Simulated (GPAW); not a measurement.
# Quasiparticle gap of CsI (Pm-3m) in GPAW

Wanted: ground state, empty states, screening and self-energy for CsI (Pm-3m).

Method: LDA and many-body steps on it, plane waves, in GPAW 26.7.0.

### 1. Starting point

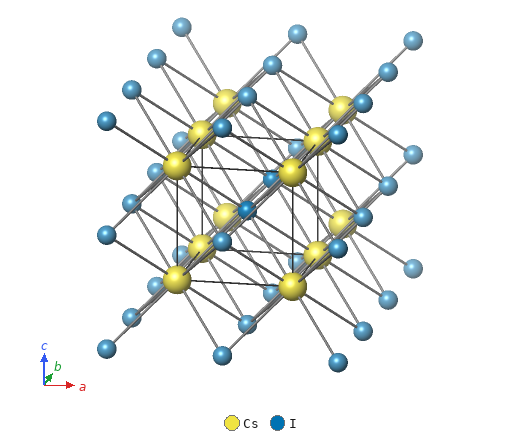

Start, viewed slightly off an axis; caesium yellow, iodine blue. 1×2×1 cells are drawn. Some periodic images of atoms are drawn too.

As a file:

```cif
data_structure
_symmetry_space_group_name_H-M 'Pm-3m'
_symmetry_Int_Tables_number 221
_cell_length_a 4.5667
_cell_length_b 4.5667
_cell_length_c 4.5667
_cell_angle_alpha 90.000
_cell_angle_beta 90.000
_cell_angle_gamma 90.000
_cell_volume 95.24
loop_
_atom_site_label
_atom_site_type_symbol
_atom_site_symmetry_multiplicity
_atom_site_Wyckoff_symbol
_atom_site_fract_x
_atom_site_fract_y
_atom_site_fract_z
_atom_site_occupancy
Cs1 Cs 1 a 0.00000 0.00000 0.00000 1
I1 I 1 b 0.50000 0.50000 0.50000 1
```

The cell and positions come from the Crystallography Open Database and are kept as given unless a step says otherwise. Spin-orbit coupling is left out unless a step names it.

### 2. Ground state

This step: GPAW 26.7.0; DFT, LDA, plane waves, PAW.

The ground-state density comes first.

The input, run.py:

```python
import json
import numpy as np
from gpaw.mpi import world
from ase import Atoms
from gpaw import GPAW, PW, FermiDirac

atoms = Atoms(['Cs', 'I'],
    cell=[[4.5667000000, 0.0000000000, 0.0000000000],
      [0.0000000000, 4.5667000000, 0.0000000000],
      [0.0000000000, 0.0000000000, 4.5667000000]],
    scaled_positions=[[0.0000000000, 0.0000000000, 0.0000000000],
      [0.5000000000, 0.5000000000, 0.5000000000]],
    pbc=(True, True, True))
calc = GPAW(mode=PW(450),
    xc='LDA',
    kpts={'size': (6, 6, 6), 'gamma': True},
    occupations=FermiDirac(0.001),
    nbands=-7,
    convergence={'density': 1e-6, 'bands': -3},
    maxiter=100,
    txt='gs.txt')
atoms.calc = calc
res = {'energy': atoms.get_potential_energy()}
kpts = calc.get_ibz_k_points()
res['kpts'] = kpts
res['eigenvalues'] = [calc.get_eigenvalues(kpt=k) for k in range(len(kpts))]
res['n_electrons'] = calc.get_number_of_electrons()
calc.write('gs.gpw')

if world.rank == 0:
    with open('result.json', 'w') as f:
        json.dump(res, f, default=lambda x: x.tolist())
```

Started as:

```bash
$ mpirun -n 4 gpaw python run.py
```

Numbers of over 12 decimals in the logs are rounded to 6 here.

The program printed:

```text
__  _  _
 | _ |_)|_||  |
 |__||  | ||/\| - 26.7.0

Input parameters:
  mode=PW(ecut=450.000000),
  convergence={'density': 1e-06, 'bands': -3},
  kpts=MonkhorstPack(size=(6, 6, 6), gamma=True),
  maxiter=100,
  nbands=-7,
  occupations=Occupations(name='fermi-dirac', width=0.001, fixmagmom=False),
  xc=XC(name='LDA')
  [... matrices ...]
Diagonalizing LCAO Hamiltonian
Converting LCAO to pw mode
    .----------.
   /|          |
  / |          |
 *  |          |
 |  |   I      |
 |  |          |
 |  .----------.
 | /          /
 |/          /
 Cs---------*

Atoms  # Å, Bohr magnetons
|   | symbol |        x |        y |        z |    initial magnetic moments |
| 0 |     Cs | 0.000000 | 0.000000 | 0.000000 | ( 0.0000,  0.0000,  0.0000) |
| 1 |      I | 2.283350 | 2.283350 | 2.283350 | ( 0.0000,  0.0000,  0.0000) |

Unit cell  # Å
| periodic |        x |        y |        z |  lengths |    angles |
|      yes | 4.566700 | 0.000000 | 0.000000 | 4.566700 | 90.000000 |
|      yes | 0.000000 | 4.566700 | 0.000000 | 4.566700 | 90.000000 |
|      yes | 0.000000 | 0.000000 | 4.566700 | 4.566700 | 90.000000 |

Number of symmetries: 48
Symmetry operations  # r_c * U_cc + t_c -> r_c
|    | kind |            matrix            |
|  0 |  E   |  1, 0, 0,  0, 1, 0,  0, 0, 1 |
|  1 |  σ   |  1, 0, 0,  0, 1, 0,  0, 0,-1 |
|  2 |  σ   |  1, 0, 0,  0, 0, 1,  0, 1, 0 |
|  3 |  C4  |  1, 0, 0,  0, 0, 1,  0,-1, 0 |
|  4 |  C4  |  1, 0, 0,  0, 0,-1,  0, 1, 0 |
|  5 |  σ   |  1, 0, 0,  0, 0,-1,  0,-1, 0 |
|  6 |  σ   |  1, 0, 0,  0,-1, 0,  0, 0, 1 |
|  7 |  C2  |  1, 0, 0,  0,-1, 0,  0, 0,-1 |
|  8 |  σ   |  0, 1, 0,  1, 0, 0,  0, 0, 1 |
|  9 |  C2  |  0, 1, 0,  1, 0, 0,  0, 0,-1 |
| 10 |  C3  |  0, 1, 0,  0, 0, 1,  1, 0, 0 |
| 11 |  S6  |  0, 1, 0,  0, 0, 1, -1, 0, 0 |
| 12 |  S6  |  0, 1, 0,  0, 0,-1,  1, 0, 0 |
| 13 |  C3  |  0, 1, 0,  0, 0,-1, -1, 0, 0 |
| 14 |  C4  |  0, 1, 0, -1, 0, 0,  0, 0, 1 |
| 15 |  S4  |  0, 1, 0, -1, 0, 0,  0, 0,-1 |
| 16 |  C3  |  0, 0, 1,  1, 0, 0,  0, 1, 0 |
| 17 |  S6  |  0, 0, 1,  1, 0, 0,  0,-1, 0 |
| 18 |  σ   |  0, 0, 1,  0, 1, 0,  1, 0, 0 |
| 19 |  C4  |  0, 0, 1,  0, 1, 0, -1, 0, 0 |
| 20 |  C2  |  0, 0, 1,  0,-1, 0,  1, 0, 0 |
| 21 |  S4  |  0, 0, 1,  0,-1, 0, -1, 0, 0 |
| 22 |  S6  |  0, 0, 1, -1, 0, 0,  0, 1, 0 |
| 23 |  C3  |  0, 0, 1, -1, 0, 0,  0,-1, 0 |
| 24 |  S6  |  0, 0,-1,  1, 0, 0,  0, 1, 0 |
| 25 |  C3  |  0, 0,-1,  1, 0, 0,  0,-1, 0 |
| 26 |  C4  |  0, 0,-1,  0, 1, 0,  1, 0, 0 |
| 27 |  σ   |  0, 0,-1,  0, 1, 0, -1, 0, 0 |
| 28 |  S4  |  0, 0,-1,  0,-1, 0,  1, 0, 0 |
| 29 |  C2  |  0, 0,-1,  0,-1, 0, -1, 0, 0 |
| 30 |  C3  |  0, 0,-1, -1, 0, 0,  0, 1, 0 |
| 31 |  S6  |  0, 0,-1, -1, 0, 0,  0,-1, 0 |
| 32 |  C4  |  0,-1, 0,  1, 0, 0,  0, 0, 1 |
| 33 |  S4  |  0,-1, 0,  1, 0, 0,  0, 0,-1 |
| 34 |  S6  |  0,-1, 0,  0, 0, 1,  1, 0, 0 |
| 35 |  C3  |  0,-1, 0,  0, 0, 1, -1, 0, 0 |
| 36 |  C3  |  0,-1, 0,  0, 0,-1,  1, 0, 0 |
| 37 |  S6  |  0,-1, 0,  0, 0,-1, -1, 0, 0 |
| 38 |  σ   |  0,-1, 0, -1, 0, 0,  0, 0, 1 |
| 39 |  C2  |  0,-1, 0, -1, 0, 0,  0, 0,-1 |
| 40 |  σ   | -1, 0, 0,  0, 1, 0,  0, 0, 1 |
| 41 |  C2  | -1, 0, 0,  0, 1, 0,  0, 0,-1 |
| 42 |  C2  | -1, 0, 0,  0, 0, 1,  0, 1, 0 |
| 43 |  S4  | -1, 0, 0,  0, 0, 1,  0,-1, 0 |
| 44 |  S4  | -1, 0, 0,  0, 0,-1,  0, 1, 0 |
| 45 |  C2  | -1, 0, 0,  0, 0,-1,  0,-1, 0 |
| 46 |  C2  | -1, 0, 0,  0,-1, 0,  0, 0, 1 |
| 47 |  i   | -1, 0, 0,  0,-1, 0,  0, 0,-1 |

BZ-sampling:
  Number of BZ points: 216
  Number of IBZ points: 20

  Monkhorst-Pack size: [6, 6, 6]
  Monkhorst-Pack shift: [0.083333, 0.083333, 0.083333]

K-points  # in reciprocal-cell coordinates
|     |                                coordinates |     weight |
|   0 | (  0.00000000,   0.00000000,   0.00000000) | 0.00462963 |
|   1 | (  0.16666667,   0.00000000,   0.00000000) | 0.02777778 |
|   2 | (  0.16666667,   0.16666667,   0.00000000) | 0.05555556 |
|   3 | (  0.16666667,   0.16666667,   0.16666667) | 0.03703704 |
|   4 | (  0.33333333,   0.00000000,   0.00000000) | 0.02777778 |
|   5 | (  0.33333333,   0.16666667,   0.00000000) | 0.11111111 |
|   6 | (  0.33333333,   0.16666667,   0.16666667) | 0.11111111 |
|   7 | (  0.33333333,   0.33333333,   0.00000000) | 0.05555556 |
|   8 | (  0.33333333,   0.33333333,   0.16666667) | 0.11111111 |
|   9 | (  0.33333333,   0.33333333,   0.33333333) | 0.03703704 |
| ... |                                            |            |
|  19 | (  0.50000000,   0.50000000,   0.50000000) | 0.00462963 |

Plane wave coefficients: 2103
Cutoff: 450.000000 eV

Spin-components: 1 (collinear spins)
Bands:           15
Projectors:      10
Spin-degeneracy: 2
Datatype:        complex128

  Storage: CPU
  Wave functions: 10_094_400 bytes (2_523_600 per core)
  Projectors: 14_132_160 bytes (3_533_040 per core)
  [... matrices ...]
Parallelization:
  kpt:    4
  domain: 1
  band:   1

Density:
  Valence electrons: 16.0
  Components: 1
  Grid points: [24 24 24]
  Charge: 0.0  # |e|

Potential:
  Grid points: [24 24 24]

species:
  Cs:
    name:    Caesium
    Z:       55.0
    valence: 9
    core:    46
    charge:  0.0  # [|e|]
    compensation charges:
      type: gauss
      rc: 0.33  # [Å]
      lmax: 2
    cutoffs:
      filter: 2.06  # [Å]
      core: 2.51  # [Å]
    projectors
    | kind |    occ | energy [eV] | rcut [Å] |
    |   5s |  2.000 |     -26.872 |    1.164 |
    |   6s |  1.000 |      -2.224 |    1.164 |
    |   5p |  6.000 |     -13.611 |    1.058 |
    |    p |        |      13.601 |    1.058 |
    |    d |        |       0.000 |    1.058 |

    Using partial waves for Cs as LCAO basis

  I:
    name:    Iodine
    Z:       53.0
    valence: 7
    core:    46
    charge:  0.0  # [|e|]
    compensation charges:
      type: gauss
      rc: 0.37  # [Å]
      lmax: 2
    cutoffs:
      filter: 2.06  # [Å]
      core: 2.90  # [Å]
    projectors
    | kind |    occ | energy [eV] | rcut [Å] |
    |   5s |  2.000 |     -17.626 |    1.164 |
    |   5p |  5.000 |      -7.241 |    1.164 |
    |    s |        |       9.585 |    1.164 |
    |    p |        |      19.970 |    1.164 |
    |    d |        |       0.000 |    1.164 |

    Using partial waves for I as LCAO basis

Reference energy: -405017.750494  # eV

eigensolver:
  PPCG
  Converge bands: -3
  niter=2

density mixing:
  MSR1-Mixer
  Pratt-step length: 0.05
  Maximum mixing coefficient: 0.75
  Old densities: 10
  SVD Regularization: 0.005
  Good broyden scale: 1.0
  Trust region scale: 1.0
  Backstep threshold: 4.0
  History deletion threshold: 6.0
  Fourier metric: weight=20.0, sigma=0.015

occupation numbers:
  Fermi-Dirac:
    width: 0.0010  # eV

poisson solver:
  ecut: 3600.000000  # eV

xc functional:
  name: None

Initialization done in: 1.407 s

convergence criteria:
- Maximum integral of absolute [dens]ity change: 1e-06 electrons / valence electron
- Maximum [total energy] change in last 3 cyles: 0.0005 eV / valence electron
- Maximum integral of absolute [eigenst]ate change: 4e-08 eV^2 / valence electron
maximum number of iterations: 100

SCF iterations
|iter     |     time |      energy | eigst |  dens |
|iter:   1|  |   -6.357672 | +1.25 |       |
|iter:   2|  |   -6.318747 | +0.23 | -1.30 |
|iter:   3|  |   -6.123289 | -0.70 | -1.33 |
|iter:   4|  |   -6.118878 | -1.00 | -1.82 |
|iter:   5|  |   -6.118492c| -1.90 | -2.30 |
|iter:   6|  |   -6.118497c| -3.51 | -2.99 |
|iter:   7|  |   -6.118498c| -4.31 | -3.61 |
|iter:   8|  |   -6.118498c| -5.59 | -4.57 |
|iter:   9|  |   -6.118498c| -6.77 | -5.37 |
|iter:  10|  |   -6.118498c| -8.03c| -5.77 |
|iter:  11|  |   -6.118498c| -8.63c| -6.73c|

Converged in 11 steps
SCF loop duration: 1.431 s (0.130 s/step)
Energy contributions relative to reference atoms: (reference = -405017.750494)
  [... matrices ...]
Energy contributions:
  Kinetic:           5.006564
  Coulomb:          -4.872596
  Zero:             -0.055999
  External:          0.000000
  Xc:               -6.196467
  Entropy:          -0.000000
  Spinorbit:         0.000000
  ----------------------------
  Free energy:      -6.118498
  Extrapolated:     -6.118498

dipole moment: (-25.716563, -25.716563, -25.716563)  # |e|*Ang

Fermi level: 3.879
Eigenvalues  # (at kpt = [0.000, 0.000, 0.000])
| band index |      eig [eV] | occ [0-2] |
|          0 |       -18.076 |     2.000 |
|          1 |        -8.432 |     2.000 |
|          2 |        -4.734 |     2.000 |
|          3 |        -4.734 |     2.000 |
|          4 |        -4.734 |     2.000 |
|          5 |         2.219 |     2.000 |
|          6 |         2.219 |     2.000 |
|          7 |         2.219 |     2.000 |
|          8 |         5.842 |     0.000 |
|          9 |         6.292 |     0.000 |
|         10 |         6.292 |     0.000 |
|         11 |        10.022 |     0.000 |
|         12 |        10.022 |     0.000 |
|         13 |        10.022 |     0.000 |
|         14 |        12.491 |     0.000 |

Gap: 3.533 eV
Transition (v -> c):
  (s=0, k=16, n=7, [0.50, 0.50, 0.00]) -> (s=0, k=0, n=8, [0.00, 0.00, 0.00])
Direct/indirect transitions are different
Direct gap: 3.623 eV
Transition at: (s=0, k=0, n=7, [0.00, 0.00, 0.00])
# Writing to gs.gpw (mode='')
  [... matrices ...]
```

Elapsed: 4.3 s, on 4 MPI ranks of Intel Xeon 6975P-C (Granite Rapids), shared host; peak memory 0.65 GiB.

Numbers from this step:

```
total energy               : -6.118 eV
gap                        : 3.533 eV
k of the valence top       : 0.5, 0.5, 0
k of the conduction bottom : 0, 0, 0
least direct gap           : 3.623 eV
```

The gap is indirect, with the least direct gap 0.09 eV higher.

### 3. Bands along the symmetry lines

Levels along a band path, at the cheap level, show where the edges lie and whether the meshes to come will hold them.

The input, run.py:

```python
import json
import numpy as np
from gpaw.mpi import world
from gpaw import GPAW

path = [[0.000000, 0.000000, 0.000000],
    [0.000000, 0.062500, 0.000000],
    [0.000000, 0.125000, 0.000000],
    [0.000000, 0.187500, 0.000000],
    [0.000000, 0.250000, 0.000000],
    [0.000000, 0.312500, 0.000000],
    [0.000000, 0.375000, 0.000000],
    [0.000000, 0.437500, 0.000000],
    [0.000000, 0.500000, 0.000000],
    [0.062500, 0.500000, 0.000000],
    [0.125000, 0.500000, 0.000000],
    [0.187500, 0.500000, 0.000000],
    [0.250000, 0.500000, 0.000000],
    [0.312500, 0.500000, 0.000000],
    [0.375000, 0.500000, 0.000000],
    [0.437500, 0.500000, 0.000000],
    [0.500000, 0.500000, 0.000000],
    [0.437500, 0.437500, 0.000000],
    [0.375000, 0.375000, 0.000000],
    [0.312500, 0.312500, 0.000000],
    [0.250000, 0.250000, 0.000000],
    [0.187500, 0.187500, 0.000000],
    [0.125000, 0.125000, 0.000000],
    [0.062500, 0.062500, 0.000000],
    [0.000000, 0.000000, 0.000000],
    [0.062500, 0.062500, 0.062500],
    [0.125000, 0.125000, 0.125000],
    [0.187500, 0.187500, 0.187500],
    [0.250000, 0.250000, 0.250000],
    [0.312500, 0.312500, 0.312500],
    [0.375000, 0.375000, 0.375000],
    [0.437500, 0.437500, 0.437500],
    [0.500000, 0.500000, 0.500000],
    [0.437500, 0.500000, 0.437500],
    [0.375000, 0.500000, 0.375000],
    [0.312500, 0.500000, 0.312500],
    [0.250000, 0.500000, 0.250000],
    [0.187500, 0.500000, 0.187500],
    [0.125000, 0.500000, 0.125000],
    [0.062500, 0.500000, 0.062500],
    [0.000000, 0.500000, 0.000000],
    [0.500000, 0.500000, 0.500000],
    [0.500000, 0.500000, 0.437500],
    [0.500000, 0.500000, 0.375000],
    [0.500000, 0.500000, 0.312500],
    [0.500000, 0.500000, 0.250000],
    [0.500000, 0.500000, 0.187500],
    [0.500000, 0.500000, 0.125000],
    [0.500000, 0.500000, 0.062500],
    [0.500000, 0.500000, 0.000000]]
calc = GPAW('gs.gpw').fixed_density(kpts=path,
    symmetry='off',
    nbands=18,
    convergence={'bands': 14},
    txt='bands.txt')
res = {}
kpts = calc.get_ibz_k_points()
res['kpts'] = kpts
res['eigenvalues'] = [calc.get_eigenvalues(kpt=k) for k in range(len(kpts))]
res['n_electrons'] = calc.get_number_of_electrons()

if world.rank == 0:
    with open('result.json', 'w') as f:
        json.dump(res, f, default=lambda x: x.tolist())
```

Started as:

```bash
$ mpirun -n 4 gpaw python run.py
```

The program printed:

```text
Diagonalizing LCAO Hamiltonian
Converting LCAO to pw mode
convergence criteria:
- Maximum integral of absolute [eigenst]ate change: 4e-08 eV^2 / valence electron
maximum number of iterations: 100

SCF iterations
|iter     |     time |      energy | eigst |  dens |
|iter:   1|  |             | +1.78 |       |
|iter:   2|  |             | +0.67 |       |
|iter:   3|  |             | +0.01 |       |
[...]
|iter:   7|  |             | -5.93 |       |
|iter:   8|  |             | -7.25 |       |
|iter:   9|  |             | -8.04c|       |
SCF steps: 9
  __  _  _
 | _ |_)|_||  |
 |__||  | ||/\| - 26.7.0

Input parameters:
  mode=PW(ecut=450.000000),
  convergence={'bands': 14},
  gpts=array([24, 24, 24]),
  kpts=KPoints(kpts=array([[0.    , 0.    , 0.    ],
         [0.    , 0.0625, 0.    ],
         [0.    , 0.125 , 0.    ],
         [0.    , 0.1875, 0.    ],
         [0.    , 0.25  , 0.    ],
         [0.    , 0.3125, 0.    ],
         [0.    , 0.375 , 0.    ],
         [0.    , 0.4375, 0.    ],
[...]
[0.0625, 0.5   , 0.    ],
[...]
[0.1875, 0.5   , 0.    ],
[...]
[0.3125, 0.5   , 0.    ],
[...]
[0.4375, 0.5   , 0.    ],
[...]
[0.4375, 0.4375, 0.    ],
[...]
[0.3125, 0.3125, 0.    ],
[...]
[0.1875, 0.1875, 0.    ],
[...]
[0.0625, 0.0625, 0.    ],
[...]
[0.0625, 0.0625, 0.0625],
[...]
[0.1875, 0.1875, 0.1875],
[...]
[0.3125, 0.3125, 0.3125],
[...]
[0.4375, 0.4375, 0.4375],
[...]
[0.4375, 0.5   , 0.4375],
[...]
[0.3125, 0.5   , 0.3125],
[...]
[0.1875, 0.5   , 0.1875],
[...]
[0.0625, 0.5   , 0.0625],
[...]
[0.5   , 0.5   , 0.4375],
[...]
[0.5   , 0.5   , 0.3125],
         [0.5   , 0.5   , 0.25  ],
         [0.5   , 0.5   , 0.1875],
         [0.5   , 0.5   , 0.125 ],
         [0.5   , 0.5   , 0.0625],
         [0.5   , 0.5   , 0.    ]])),
  maxiter=100,
  nbands=18,
  occupations=Occupations(name='fermi-dirac', width=0.001, fixmagmom=False),
  parallel={},
  symmetry=Symmetry(point_group=False, time_reversal=False),
  xc=XC(name='LDA')
  [... matrices ...]
timing:  # [seconds]
  Total: 0.051  # ━━━━━━━━━━━━━━━━━━━━━━━━━━━━━━━━━━━━━━━━━━━━━━━━━━━━━━━━━━━
```

It took 5.5 s on 4 MPI ranks; peak memory 0.72 GiB.

Numbers from this step:

```yaml
gap: 3.533 eV
k_of_the_valence_top: 0.5, 0.5, 0
k_of_the_conduction_bottom: 0, 0, 0
least_direct_gap: 3.623 eV
```

The gap is 3.533 eV, as in the run before at this level.

Electronic bands along the path, in eV, zero at the top of the highest filled band; v1 is the highest filled band, c1 the lowest empty one:

| point | v4 | v3 | v2 | v1 | c1 | c2 | c3 | c4 |
| --- | --- | --- | --- | --- | --- | --- | --- | --- |
| Γ | -7.04 | -0.09 | -0.09 | -0.09 | 3.53 | 3.98 | 3.98 | 7.71 |
| X | -6.98 | -1.62 | -0.25 | -0.25 | 5.01 | 6.24 | 6.50 | 6.67 |
| M | -6.93 | -0.88 | -0.88 | 0.00 | 4.00 | 4.73 | 5.99 | 5.99 |
| Γ | -7.04 | -0.09 | -0.09 | -0.09 | 3.53 | 3.98 | 3.98 | 7.71 |
| R | -7.31 | -1.34 | -1.34 | -1.34 | 6.98 | 6.98 | 6.98 | 7.74 |
| X | -6.98 | -1.62 | -0.25 | -0.25 | 5.01 | 6.24 | 6.50 | 6.67 |
| jump to R | -7.31 | -1.34 | -1.34 | -1.34 | 6.98 | 6.98 | 6.98 | 7.74 |
| M | -6.93 | -0.88 | -0.88 | 0.00 | 4.00 | 4.73 | 5.99 | 5.99 |

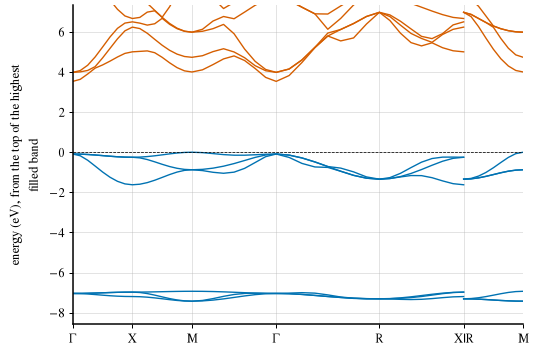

Electronic bands along the path; lines of filled and empty bands in two colours.

### 4. Empty states on the mesh, 4×4×4 mesh, 510 bands

The sums over transitions need many empty states on a uniform mesh; this step solves for them.

The input, run.py:

```python
import json
import numpy as np
from gpaw.mpi import world
from gpaw import GPAW

calc = GPAW('gs.gpw').fixed_density(kpts={'size': (4, 4, 4), 'gamma': True},
    parallel={'domain': 1, 'band': 1},
    txt='nscf.txt')
calc.diagonalize_full_hamiltonian(nbands=510)
calc.write('full.gpw', mode='all')
res = {}
kpts = calc.get_ibz_k_points()
res['kpts'] = kpts
res['eigenvalues'] = [calc.get_eigenvalues(kpt=k) for k in range(len(kpts))]
res['n_electrons'] = calc.get_number_of_electrons()

if world.rank == 0:
    with open('result.json', 'w') as f:
        json.dump(res, f, default=lambda x: x.tolist())
```

Started as:

```bash
$ mpirun -n 4 gpaw python run.py
```

The program printed:

```text
Diagonalizing LCAO Hamiltonian
Converting LCAO to pw mode
convergence criteria:
- Maximum integral of absolute [eigenst]ate change: 4e-08 eV^2 / valence electron
maximum number of iterations: 100

SCF iterations
|iter     |     time |      energy | eigst |  dens |
|iter:   1|  |             | +1.32 |       |
|iter:   2|  |             | +0.05 |       |
|iter:   3|  |             | -0.32 |       |
[...]
|iter:   8|  |             | -6.08 |       |
|iter:   9|  |             | -7.18 |       |
|iter:  10|  |             | -7.64c|       |
SCF steps: 10
  __  _  _
 | _ |_)|_||  |
 |__||  | ||/\| - 26.7.0

Input parameters:
  mode=PW(ecut=450.000000),
  convergence={'density': 1e-06, 'bands': -3},
  gpts=array([24, 24, 24]),
  kpts=MonkhorstPack(size=(4, 4, 4), gamma=True),
  maxiter=100,
  nbands=15,
  occupations=Occupations(name='fermi-dirac', width=0.001, fixmagmom=False),
  parallel={'domain': 1, 'band': 1},
  xc=XC(name='LDA')
Matrix size: 2103x2103
# Writing to full.gpw (mode='all')
  [... matrices ...]

timing:  # [seconds]
  Total: 12.570  # ━━━━━━━━━━━━━━━━━━━━━━━━━━━━━━━━━━━━━━━━━━━━━━━━━━━━━━━━━━
```

Elapsed: 16 s, on 4 MPI ranks; peak memory 2.1 GiB.

Numbers from this step:

* gap: 3.533 eV
* k of the valence top: 0.5, 0.5, 0
* k of the conduction bottom: 0, 0, 0
* least direct gap: 3.623 eV
* k points computed: 10
* lowest point of the top converged band, above the valence top: 167.7372 eV

On this mesh the gap is 3.533 eV.

[end of part 1 of 2]

[Paths, hosts, dates, memory and timing lines, banners, echoed tables and standing remarks are left out of the program output.]

[Logs are printed without paths, hosts, clocks, repeated set-up lines and the standing remarks that a program may print on its own settings, such as how far it seeks lower states.]

[Runs of the session that timed out or met a known fault of the program may be left out.]

[Hosts, paths, dates, database ids (printed as entryN), source tags and the programs' standing remarks are cut or masked in the printed files.]
